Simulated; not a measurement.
Geometry relaxation, with input and output: Co$_{4}$NO$_{4}$ (part 1 of 3)

- system: Co$_{4}$NO$_{4}$ (slab, 9 atoms in the cell)
- method: DFT PBE, scalar-relativistic, plane waves, PAW, spin-polarised

The structure derives from an entry of the Crystallography Open Database. The input holds or restrains some coordinates. Forces given for the steps count only the free coordinates. It belongs to a series of runs on one base structure; here: N put at a hollow Co-Co site. Figures and captions count atoms from 1; the log counts them from 0 in places.

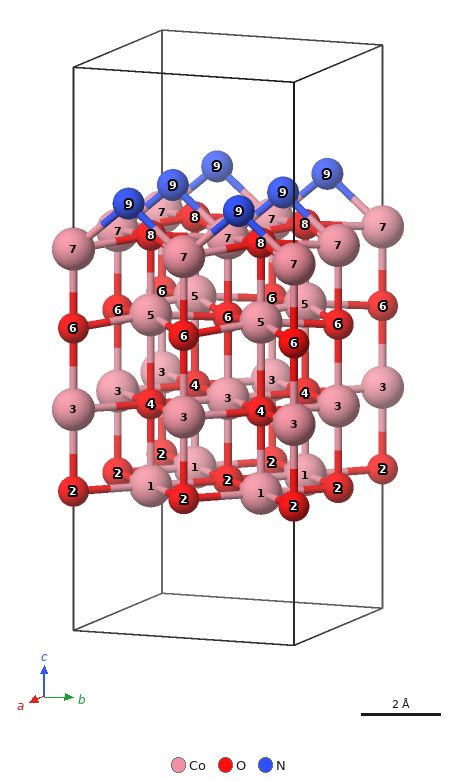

Fig. 1: The structure as given in the input (ball-and-stick view of the 2 × 2 repeat of the cell, with the vacuum cut short, seen slightly off an axis; atoms are numbered from 1 in the order of the input). An atom can appear more than once, as a periodic image.

Input file:
```yaml
crystal:
  lattice:
    - [3.0160003058, 0.0, 0.0]
    - [0.0, 3.0160003058, 0.0]
    - [0.0, 0.0, 25.3217498647]
  atoms:
    - { symbol: Co, position: [0.5, 0.5, 0.3356798028], spin: 2.66 }
    - { symbol: O, position: [0.0, 0.0, 0.3356798028], spin: 0.32 }
    - { symbol: Co, position: [0.0, 0.0, 0.4188987732], spin: 2.8 }
    - { symbol: O, position: [0.5, 0.5, 0.4188987732], spin: 0.39 }
    - { symbol: Co, position: [0.5, 0.5, 0.5096395494], spin: 2.71 }
    - { symbol: O, position: [0.0, 0.0, 0.5016354504], spin: 0.39 }
    - { symbol: Co, position: [0.0, 0.0, 0.5820084754], spin: 2.65 }
    - { symbol: O, position: [0.5, 0.5, 0.590252521], spin: 0.35 }
    - { symbol: "N", position: [0.0, 0.5, 0.632113767], spin: 3.0 }
basis:
  ecutwfc: 420
kpoints:
  mp_grid: { grid: [10, 10, 1] }
hamiltonian:
  xc: pbe
scf:
  occupations: { method: gaussian, width: 0.1 }
output:
  forces: true
  eigenvalues: true
  populations: true
  write_density: true
  write_potential: true
  elf: true
  volumetric_format: npy
magnetization:
  spin_polarized: true
relax:
  adjacent_minimum: "off"
  f_tol: 0.03
  max_steps: 70
  constraints: [{ sites: [0, 1, 2, 3] }]
efield:
  axis: 3
  dipole_correction: true
  ramp_width: 0.04
```

Run as:
```bash
dft run input.yaml --threads 2 --pin off --max-ram 5120MiB --backend cpu --events-out ev --progress --plain --runs-dir out
```

Log:
```
Engine: dft, aarch64-unknown-linux-gnu
Pseudopotentials: kind: paw
Pseudopotential: Co, paw, valence charge 17, recommended cutoff 420 eV (normal), Co.paw
Pseudopotential: O, paw, valence charge 6, recommended cutoff 420 eV (normal), O.paw
Pseudopotential: N, paw, valence charge 5, recommended cutoff 420 eV (normal), N.paw
Functional definition: PBE
  parameter kappa = 0.804
  parameter beta = 0.06672455060314922
  exchange = pbe_x(kappa = kappa, mu = beta*pi^2/3)
  correlation = pbe_c(beta = beta)
Crystal: 9 atoms, lattice volume = 230.333 Å³
Basis set: ecut = 420 eV, 4421 PW (Γ), exchange–correlation on 48×48×360 points (8 copies of the dense FFT grid, shifted against one another)
Bands: 68, of which v1, the nominal top of the filled ones, is band 49 counted from 1 (48 counted from 0)
Symmetry: 4 space group operations
k-points: 36 of 100
Non-local potential: Co, projectors of the file, l = 0: 3, l = 1: 2, l = 2: 3, l = 3: 1
Non-local potential: O, projectors of the file, l = 0: 2, l = 1: 2, l = 2: 1
Non-local potential: N, projectors of the file, l = 0: 2, l = 1: 2, l = 2: 1
PAW form: soft (Blöchl's): semilocal exchange-correlation on the pseudo side does not see the compensation charge
PAW one-centre angular grid: Co, 590 points (default); XC on 64 Gauss nodes
PAW one-centre angular grid: O, 110 points (default); XC on 64 Gauss nodes
PAW one-centre angular grid: N, 110 points (default); XC on 64 Gauss nodes
Initial density: superposition of atomic densities (neutral atoms: chi_scale 0, normalization atom)
Starting moments: Σ|m| = 15.27 μB on 9 of 9 sites
Initial wavefunctions: pseudopotential atomic-orbital guess
Functional: x = pbe(κ = 0.804, μ = 0.2195149727645171), c = pbe(β = 0.06672455060314922)
SCF iter   1: F=—  HF=-23134.047841 eV  |F-HF|=—  |Δ(HF+E_count)|=         —  Δρ=4.03e-2 (↑3.15e-2 ↓4.03e-2)  dr2=3.82e0  dr2_m=1.76e0  M=12.817 μB ∫|m|=12.838 μB  β_m=1.00  ethr=3.10e-3  p=-0.000 e·Å  D=-5.92e-6 V/Å  ΔV_dip=0.00 eV  dr2_dipole=6.15e-2  V_vac-E_F(+/−)=5.55/5.55 eV  ⟨swp⟩=9.0  Hψ=22614  notcnv=0  defer=76
Mixer restart at iter 1: flushing history
efield: sawtooth ramp at fractional position 0.9639 (placed from the atoms, in the widest stretch of the axis that holds none; the zero of the levels goes with the place), width 0.0400; the density the first Hamiltonian is built on has a dipole p = -0.000 e·Å; the dipole correction subtracts the counter field D = -5.92e-6 V/Å, which shifts the + side's vacuum level by +0.00 eV against the − side's; the planar-averaged density in the ramp window peaks in size at 1.3e-5 e/Å³
preconditioner: auto → LDOS  [metal: Δε(μ)=0.003 eV  Ē_g=11.163 eV  σ=0.100 eV  W_gap=0.02  n_scr=54 (ndim 8)  ℏωp=19.7 eV  f_vac=0.591  D(μ)=15.30/eV (n_scr^D=178)]
spin=Collinear: LDOS preconditioning applied to the charge; magnetization (m = ρ↑ − ρ↓) channel mixes plain (no charge-response kernel on spin).
SCF iter   2: F=—  HF=-23140.571145 eV  |F-HF|=—  |Δ(HF+E_count)|=    6.52e0  Δρ=2.04e-2 (↑1.91e-2 ↓2.04e-2)  dr2=1.78e0  dr2_m=3.13e-1  M=11.873 μB ∫|m|=11.980 μB  β_m=0.42  ethr=3.10e-3  p=-0.023 e·Å  D=-1.81e-2 V/Å  ΔV_dip=0.46 eV  dr2_dipole=4.80e-5  V_vac-E_F(+/−)=5.50/5.04 eV  ⟨swp⟩=2.0  Hψ=8567  notcnv=0  defer=548
density mixer auto → msr1: a metal under ldos (density of states about μ 3.09 of a free-electron gas's, 54 screened modes)
SCF iter   3: F=—  HF=-23145.512448 eV  |F-HF|=—  |Δ(HF+E_count)|=    4.94e0  Δρ=1.63e-2 (↑1.63e-2 ↓1.03e-2)  dr2=4.73e-1  dr2_m=2.59e-1  M=11.188 μB ∫|m|=11.338 μB  β_m=0.71  ethr=1.84e-3  p=-0.055 e·Å  D=-4.31e-2 V/Å  ΔV_dip=1.09 eV  dr2_dipole=9.81e-3  V_vac-E_F(+/−)=5.64/4.55 eV  ⟨swp⟩=2.4  Hψ=8246  notcnv=0  defer=561
SCF iter   4: F=—  HF=-23147.162805 eV  |F-HF|=—  |Δ(HF+E_count)|=    1.65e0  Δρ=9.87e-3 (↑9.87e-3 ↓7.72e-3)  dr2=3.32e-2  dr2_m=1.45e-1  M=10.755 μB ∫|m|=10.865 μB  β_m=0.85  ethr=4.88e-4  p=-0.092 e·Å  D=-7.19e-2 V/Å  ΔV_dip=1.82 eV  dr2_dipole=1.15e-4  V_vac-E_F(+/−)=5.88/4.06 eV  ⟨swp⟩=2.4  Hψ=8605  notcnv=0  defer=604
SCF iter   5: F=—  HF=-23147.368833 eV  |F-HF|=—  |Δ(HF+E_count)|=         —  Δρ=1.71e-2 (↑1.31e-2 ↓1.71e-2)  dr2=5.95e-2  dr2_m=4.73e-1  M=10.085 μB ∫|m|=10.305 μB  β_m=0.85  ethr=3.42e-5  p=-0.104 e·Å  D=-8.14e-2 V/Å  ΔV_dip=2.06 eV  dr2_dipole=6.10e-3  V_vac-E_F(+/−)=6.01/3.95 eV  ⟨swp⟩=3.2  Hψ=10850  notcnv=0  defer=619
SCF iter   6: F=—  HF=-23147.357519 eV  |F-HF|=—  |Δ(HF+E_count)|=   1.13e-2  Δρ=6.88e-3 (↑6.88e-3 ↓5.34e-3)  dr2=1.05e-2  dr2_m=7.44e-2  M=9.933 μB ∫|m|=10.219 μB  β_m=0.93  ethr=3.42e-5  p=-0.106 e·Å  D=-8.34e-2 V/Å  ΔV_dip=2.11 eV  dr2_dipole=2.99e-4  V_vac-E_F(+/−)=6.03/3.92 eV  ⟨swp⟩=2.2  Hψ=9056  notcnv=0  defer=619
SCF iter   7: F=—  HF=-23147.373005 eV  |F-HF|=—  |Δ(HF+E_count)|=   1.55e-2  Δρ=4.45e-3 (↑2.76e-3 ↓4.45e-3)  dr2=5.91e-2  dr2_m=3.30e-3  M=9.860 μB ∫|m|=10.157 μB  β_m=0.74  ethr=1.09e-5  p=-0.106 e·Å  D=-8.34e-2 V/Å  ΔV_dip=2.11 eV  dr2_dipole=3.31e-4  V_vac-E_F(+/−)=6.04/3.93 eV  ⟨swp⟩=3.0  Hψ=10713  notcnv=0  defer=675
SCF iter   8: F=—  HF=-23147.355444 eV  |F-HF|=—  |Δ(HF+E_count)|=   1.76e-2  Δρ=8.26e-4 (↑4.38e-4 ↓8.26e-4)  dr2=6.31e-4  dr2_m=5.95e-4  M=9.852 μB ∫|m|=10.171 μB  β_m=0.87  ethr=1.09e-5  p=-0.107 e·Å  D=-8.42e-2 V/Å  ΔV_dip=2.13 eV  dr2_dipole=1.41e-7  V_vac-E_F(+/−)=6.05/3.92 eV  ⟨swp⟩=2.7  Hψ=9646  notcnv=0  defer=667
SCF iter   9: F=—  HF=-23147.355744 eV  |F-HF|=—  |Δ(HF+E_count)|=   3.00e-4  Δρ=4.98e-4 (↑3.12e-4 ↓4.98e-4)  dr2=4.52e-4  dr2_m=1.68e-4  M=9.856 μB ∫|m|=10.173 μB  β_m=0.84  ethr=6.51e-7  p=-0.108 e·Å  D=-8.45e-2 V/Å  ΔV_dip=2.14 eV  dr2_dipole=2.83e-5  V_vac-E_F(+/−)=6.05/3.91 eV  ⟨swp⟩=2.9  Hψ=9707  notcnv=0  defer=667
SCF iter  10: F=—  HF=-23147.355761 eV  |F-HF|=—  |Δ(HF+E_count)|=   1.69e-5  Δρ=3.41e-4 (↑1.70e-4 ↓3.41e-4)  dr2=5.16e-5  dr2_m=1.18e-4  M=9.855 μB ∫|m|=10.170 μB  β_m=0.92  ethr=4.66e-7  p=-0.107 e·Å  D=-8.43e-2 V/Å  ΔV_dip=2.14 eV  dr2_dipole=6.32e-7  V_vac-E_F(+/−)=6.05/3.91 eV  ⟨swp⟩=2.0  Hψ=8329  notcnv=0  defer=667
SCF iter  11: F=—  HF=-23147.355824 eV  |F-HF|=—  |Δ(HF+E_count)|=   6.31e-5  Δρ=1.62e-4 (↑2.29e-5 ↓1.62e-4)  dr2=1.65e-5  dr2_m=1.58e-5  M=9.853 μB ∫|m|=10.170 μB  β_m=0.96  ethr=5.32e-8  p=-0.107 e·Å  D=-8.44e-2 V/Å  ΔV_dip=2.14 eV  dr2_dipole=8.77e-8  V_vac-E_F(+/−)=6.05/3.91 eV  ⟨swp⟩=2.5  Hψ=8849  notcnv=0  defer=667
SCF iter  12: F=—  HF=-23147.355878 eV  |F-HF|=—  |Δ(HF+E_count)|=   5.38e-5  Δρ=1.24e-4 (↑5.58e-5 ↓1.24e-4)  dr2=1.38e-5  dr2_m=1.21e-5  M=9.853 μB ∫|m|=10.171 μB  β_m=0.98  ethr=1.70e-8  p=-0.107 e·Å  D=-8.44e-2 V/Å  ΔV_dip=2.14 eV  dr2_dipole=3.97e-8  V_vac-E_F(+/−)=6.05/3.91 eV  ⟨swp⟩=2.8  Hψ=8994  notcnv=0  defer=667
SCF iter  13: F=—  HF=-23147.355910 eV  |F-HF|=—  |Δ(HF+E_count)|=   3.26e-5  Δρ=8.82e-5 (↑3.70e-5 ↓8.82e-5)  dr2=8.44e-6  dr2_m=5.26e-6  M=9.853 μB ∫|m|=10.173 μB  β_m=0.99  ethr=1.42e-8  p=-0.107 e·Å  D=-8.44e-2 V/Å  ΔV_dip=2.14 eV  dr2_dipole=5.04e-8  V_vac-E_F(+/−)=6.05/3.91 eV  ⟨swp⟩=2.7  Hψ=9135  notcnv=0  defer=667
SCF iter  14: F=—  HF=-23147.355931 eV  |F-HF|=—  |Δ(HF+E_count)|=   2.07e-5  Δρ=7.34e-5 (↑2.34e-5 ↓7.34e-5)  dr2=8.26e-6  dr2_m=2.38e-6  M=9.854 μB ∫|m|=10.175 μB  β_m=0.99  ethr=8.70e-9  p=-0.107 e·Å  D=-8.44e-2 V/Å  ΔV_dip=2.14 eV  dr2_dipole=6.18e-7  V_vac-E_F(+/−)=6.05/3.91 eV  ⟨swp⟩=2.8  Hψ=9386  notcnv=0  defer=667
SCF iter  15: F=—  HF=-23147.355937 eV  |F-HF|=—  |Δ(HF+E_count)|=   5.67e-6  Δρ=1.36e-4 (↑3.15e-5 ↓1.36e-4)  dr2=4.91e-5  dr2_m=7.52e-6  M=9.854 μB ∫|m|=10.175 μB  β_m=1.00  ethr=8.52e-9  p=-0.107 e·Å  D=-8.44e-2 V/Å  ΔV_dip=2.14 eV  dr2_dipole=1.25e-6  V_vac-E_F(+/−)=6.05/3.91 eV  ⟨swp⟩=2.2  Hψ=8466  notcnv=0  defer=667
SCF iter  16: F=-23147.355924 eV  HF=-23147.355944 eV  |F-HF|=1.94e-5  |Δ(HF+E_count)|=   7.14e-6  Δρ=7.57e-5 (↑2.65e-5 ↓7.57e-5)  dr2=1.94e-5  dr2_m=2.62e-6  M=9.854 μB ∫|m|=10.176 μB  ethr=8.52e-9  p=-0.107 e·Å  D=-8.44e-2 V/Å  ΔV_dip=2.14 eV  dr2_dipole=2.65e-6  V_vac-E_F(+/−)=6.05/3.91 eV  ⟨swp⟩=22.0  Hψ=52107  notcnv=0
SCF 1 converged in 16 iterations: F = -23147.355924 eV  dr2 = 1.94e-5
  greatest PAW one-centre occupation: 1.004 electrons in one spin orbital (limit 2), on the Co atom at site 4 (counted from 0), in its partial waves of l = 1
relax step   1: F+E_penalty+E_count = -23147.35592449 eV  Δ(F+E_penalty+E_count) = +0.000e0 eV  max|allowed force component| = 2.083e0 eV/Å  Δτ_max = 0.0000 Å  (16 SCF iters, dr2 threshold 2.25e-5 eV, accepted)
Initial density: handed on by an earlier stage of this run
Starting moments: Σ|m| = 15.27 μB on 9 of 9 sites; this step starts from the density that it was given
Initial wavefunctions: those handed on with the density
iter 1 solved again at ethr=3.86e-5 eV; its pass at ethr=3.10e-3 eV (dr2=3.74e-2 eV) is discarded
SCF iter   1: F=—  HF=-23147.452391 eV  |F-HF|=—  |Δ(HF+E_count)|=         —  Δρ=6.24e-3 (↑5.60e-3 ↓6.24e-3)  dr2=3.55e-2  dr2_m=5.72e-2  M=9.784 μB ∫|m|=10.082 μB  β_m=1.00  ethr=3.86e-5  p=-0.107 e·Å  D=-8.44e-2 V/Å  ΔV_dip=2.14 eV  dr2_dipole=6.38e-3  V_vac-E_F(+/−)=6.01/3.87 eV  ⟨swp⟩=2.0  Hψ=14709  notcnv=0  defer=671
efield: sawtooth ramp at fractional position 0.9639 (handed on by an earlier solve), width 0.0400; the density the first Hamiltonian is built on has a dipole p = -0.107 e·Å; the dipole correction subtracts the counter field D = -8.44e-2 V/Å, which shifts the + side's vacuum level by +2.14 eV against the − side's; the planar-averaged density in the ramp window peaks in size at 5.0e-6 e/Å³
preconditioner: auto → LDOS  [metal: Δε(μ)=0.000 eV  Ē_g=10.859 eV  σ=0.100 eV  W_gap=0.00  n_scr=14 (ndim 8)  ℏωp=19.7 eV  f_vac=0.606  D(μ)=14.18/eV (n_scr^D=162)]
spin=Collinear: LDOS preconditioning applied to the charge; magnetization (m = ρ↑ − ρ↓) channel mixes plain (no charge-response kernel on spin).
SCF iter   2: F=—  HF=-23147.497419 eV  |F-HF|=—  |Δ(HF+E_count)|=   4.50e-2  Δρ=2.22e-3 (↑2.22e-3 ↓2.14e-3)  dr2=1.64e-2  dr2_m=2.00e-3  M=9.786 μB ∫|m|=10.042 μB  β_m=0.34  ethr=3.66e-5  p=-0.106 e·Å  D=-8.32e-2 V/Å  ΔV_dip=2.11 eV  dr2_dipole=3.41e-3  V_vac-E_F(+/−)=5.98/3.88 eV  ⟨swp⟩=2.0  Hψ=8081  notcnv=0  defer=680
density mixer auto → msr1: a metal under ldos (density of states about μ 2.92 of a free-electron gas's, 54 screened modes)
SCF iter   3: F=—  HF=-23147.500017 eV  |F-HF|=—  |Δ(HF+E_count)|=   2.60e-3  Δρ=1.43e-3 (↑1.43e-3 ↓1.15e-3)  dr2=5.46e-3  dr2_m=9.59e-4  M=9.786 μB ∫|m|=10.031 μB  β_m=0.67  ethr=1.69e-5  p=-0.104 e·Å  D=-8.20e-2 V/Å  ΔV_dip=2.08 eV  dr2_dipole=1.32e-3  V_vac-E_F(+/−)=5.96/3.89 eV  ⟨swp⟩=2.0  Hψ=6215  notcnv=0  defer=680
SCF iter   4: F=—  HF=-23147.502520 eV  |F-HF|=—  |Δ(HF+E_count)|=   2.50e-3  Δρ=3.31e-4 (↑2.12e-4 ↓3.31e-4)  dr2=3.88e-5  dr2_m=1.28e-4  M=9.788 μB ∫|m|=10.030 μB  β_m=0.83  ethr=5.63e-6  p=-0.103 e·Å  D=-8.08e-2 V/Å  ΔV_dip=2.05 eV  dr2_dipole=1.56e-8  V_vac-E_F(+/−)=5.95/3.90 eV  ⟨swp⟩=2.0  Hψ=8208  notcnv=0  defer=680
SCF iter   5: F=—  HF=-23147.502652 eV  |F-HF|=—  |Δ(HF+E_count)|=   1.33e-4  Δρ=2.16e-4 (↑7.96e-5 ↓2.16e-4)  dr2=2.07e-5  dr2_m=3.71e-5  M=9.788 μB ∫|m|=10.026 μB  β_m=0.92  ethr=4.00e-8  p=-0.103 e·Å  D=-8.08e-2 V/Å  ΔV_dip=2.05 eV  dr2_dipole=7.12e-8  V_vac-E_F(+/−)=5.95/3.90 eV  ⟨swp⟩=3.0  Hψ=9781  notcnv=0  defer=679
SCF iter   6: F=—  HF=-23147.502713 eV  |F-HF|=—  |Δ(HF+E_count)|=   6.02e-5  Δρ=1.12e-4 (↑7.96e-5 ↓1.12e-4)  dr2=2.43e-5  dr2_m=6.34e-6  M=9.788 μB ∫|m|=10.023 μB  β_m=0.96  ethr=2.14e-8  p=-0.103 e·Å  D=-8.08e-2 V/Å  ΔV_dip=2.04 eV  dr2_dipole=2.30e-8  V_vac-E_F(+/−)=5.95/3.90 eV  ⟨swp⟩=2.3  Hψ=8658  notcnv=0  defer=675
SCF iter   7: F=—  HF=-23147.502729 eV  |F-HF|=—  |Δ(HF+E_count)|=   1.62e-5  Δρ=7.23e-5 (↑5.85e-5 ↓7.23e-5)  dr2=1.31e-5  dr2_m=2.48e-6  M=9.788 μB ∫|m|=10.022 μB  β_m=0.98  ethr=2.14e-8  p=-0.103 e·Å  D=-8.07e-2 V/Å  ΔV_dip=2.04 eV  dr2_dipole=2.91e-7  V_vac-E_F(+/−)=5.95/3.90 eV  ⟨swp⟩=2.1  Hψ=8539  notcnv=0  defer=672
SCF iter   8: F=—  HF=-23147.502730 eV  |F-HF|=—  |Δ(HF+E_count)|=   8.78e-7  Δρ=1.08e-4 (↑2.11e-5 ↓1.08e-4)  dr2=5.60e-5  dr2_m=5.82e-6  M=9.789 μB ∫|m|=10.022 μB  β_m=0.99  ethr=1.35e-8  p=-0.103 e·Å  D=-8.07e-2 V/Å  ΔV_dip=2.04 eV  dr2_dipole=6.85e-6  V_vac-E_F(+/−)=5.95/3.90 eV  ⟨swp⟩=20.1  Hψ=50626  notcnv=0
SCF iter   9: F=—  HF=-23147.502733 eV  |F-HF|=—  |Δ(HF+E_count)|=   3.43e-6  Δρ=1.76e-4 (↑1.67e-5 ↓1.76e-4)  dr2=1.19e-4  dr2_m=1.45e-5  M=9.789 μB ∫|m|=10.021 μB  β_m=0.98  ethr=1.35e-8  p=-0.103 e·Å  D=-8.07e-2 V/Å  ΔV_dip=2.04 eV  dr2_dipole=8.42e-6  V_vac-E_F(+/−)=5.94/3.90 eV  ⟨swp⟩=15.9  Hψ=42289  notcnv=0
SCF iter  10: F=-23147.502727 eV  HF=-23147.502733 eV  |F-HF|=5.70e-6  |Δ(HF+E_count)|=   2.16e-7  Δρ=4.36e-5 (↑4.86e-6 ↓4.36e-5)  dr2=6.47e-6  dr2_m=1.06e-6  M=9.789 μB ∫|m|=10.021 μB  ethr=1.35e-8  p=-0.103 e·Å  D=-8.07e-2 V/Å  ΔV_dip=2.04 eV  dr2_dipole=2.89e-7  V_vac-E_F(+/−)=5.94/3.90 eV  ⟨swp⟩=14.1  Hψ=40657  notcnv=0
SCF 2 converged in 10 iterations: F = -23147.502727 eV  dr2 = 6.47e-6
relax step   2: F+E_penalty+E_count = -23147.50272714 eV  Δ(F+E_penalty+E_count) = -1.468e-1 eV  max|allowed force component| = 1.970e0 eV/Å  Δτ_max = 0.0479 Å  (10 SCF iters, dr2 threshold 1.00e-4 eV, accepted)
[... from here on the SCF iterations and repeated set-up lines of each step are left out, up to the last step ...]
SCF 3 converged in 12 iterations: F = -23148.021307 eV  dr2 = 2.83e-5
relax step   3: F+E_penalty+E_count = -23148.02130657 eV  Δ(F+E_penalty+E_count) = -5.186e-1 eV  max|allowed force component| = 1.279e0 eV/Å  Δτ_max = 0.1934 Å  (12 SCF iters, dr2 threshold 1.00e-4 eV, accepted)
SCF 4 converged in 11 iterations: F = -23148.134195 eV  dr2 = 2.55e-5
relax step   4: F+E_penalty+E_count = -23148.13419548 eV  Δ(F+E_penalty+E_count) = -1.129e-1 eV  max|allowed force component| = 1.518e0 eV/Å  Δτ_max = 0.0826 Å  (11 SCF iters, dr2 threshold 1.00e-4 eV, accepted)
SCF 5 converged in 9 iterations: F = -23148.423529 eV  dr2 = 1.08e-5
relax step   5: F+E_penalty+E_count = -23148.42352914 eV  Δ(F+E_penalty+E_count) = -2.893e-1 eV  max|allowed force component| = 1.539e0 eV/Å  Δτ_max = 0.1958 Å  (9 SCF iters, dr2 threshold 1.00e-4 eV, accepted)
SCF 6 converged in 11 iterations: F = -23149.014333 eV  dr2 = 1.06e-5
relax step   6: F+E_penalty+E_count = -23149.01433320 eV  Δ(F+E_penalty+E_count) = -5.908e-1 eV  max|allowed force component| = 1.886e0 eV/Å  Δτ_max = 0.1951 Å  (11 SCF iters, dr2 threshold 1.00e-4 eV, accepted)
SCF 7 converged in 13 iterations: F = -23149.430652 eV  dr2 = 1.78e-5
relax step   7: F+E_penalty+E_count = -23149.43065242 eV  Δ(F+E_penalty+E_count) = -4.163e-1 eV  max|allowed force component| = 1.156e0 eV/Å  Δτ_max = 0.1938 Å  (13 SCF iters, dr2 threshold 1.00e-4 eV, accepted)
SCF 8 converged in 12 iterations: F = -23149.186069 eV  dr2 = 2.69e-5
relax step   8: F+E_penalty+E_count = -23149.18606945 eV  Δ(F+E_penalty+E_count) = +2.446e-1 eV  max|allowed force component| = 6.461e0 eV/Å  Δτ_max = 0.1940 Å  (12 SCF iters, dr2 threshold 1.00e-4 eV, rejected (line search))
SCF 9 converged in 17 iterations: F = -23149.627037 eV  dr2 = 3.98e-8
relax step   9: F+E_penalty+E_count = -23149.62703681 eV  Δ(F+E_penalty+E_count) = -1.964e-1 eV  max|allowed force component| = 8.022e-1 eV/Å  Δτ_max = 0.0970 Å  (17 SCF iters, accepted)
SCF 10 converged in 8 iterations: F = -23149.728063 eV  dr2 = 9.05e-6
relax step  10: F+E_penalty+E_count = -23149.72806290 eV  Δ(F+E_penalty+E_count) = -1.010e-1 eV  max|allowed force component| = 3.044e-1 eV/Å  Δτ_max = 0.0973 Å  (8 SCF iters, dr2 threshold 1.00e-4 eV, accepted)
SCF 11 converged in 9 iterations: F = -23149.766413 eV  dr2 = 5.56e-6
```

The PBE relaxation behind this (9 atoms in its input) took 22 min on 2 threads of Arm Neoverse V2, with a peak memory of 1.2 GiB. The host was shared with other jobs. The program was a development build.
